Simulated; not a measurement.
# Band structure of BP under strain

BP (space group F4̄3m, No. 216); a = 4.538 Å. An LDA calculation by the program (a plane-wave cutoff of 420 eV and 8 × 8 × 8 k-points). Changes of the cell edges count from the unstrained cell. Each panel has its zero at its own valence-band top.

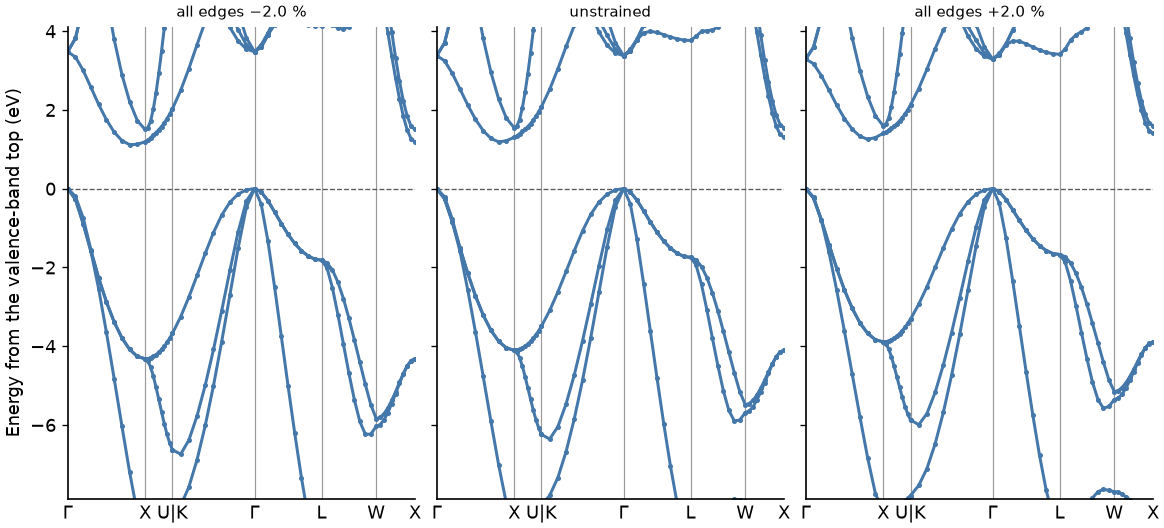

| cell | gap on the path (eV) | smallest vertical gap (eV) | valence top | conduction bottom |
| --- | --- | --- | --- | --- |
| all edges −2.0 % | 1.12 | 3.48 | Γ | between X and Γ (about 20 % of the way from X) |
| unstrained | 1.19 | 3.38 | Γ | between X and Γ (about 20 % of the way from X) |
| all edges +2.0 % | 1.25 | 3.29 | Γ | between X and Γ (about 20 % of the way from X) |

The gap on this path is largest at all edges +2.0 %, 1.25 eV, and smallest at all edges −2.0 %, 1.12 eV. Gaps from LDA tend to fall short of measured ones, often by a third or more.

What the underlying runs cost (SCF and bands, LDA, BP, 2 atoms, k-mesh 8×8×8, cutoff 420 eV): 3 runs, 0.93 to 1 s each, on 14 threads of Arm Neoverse V2, shared host.
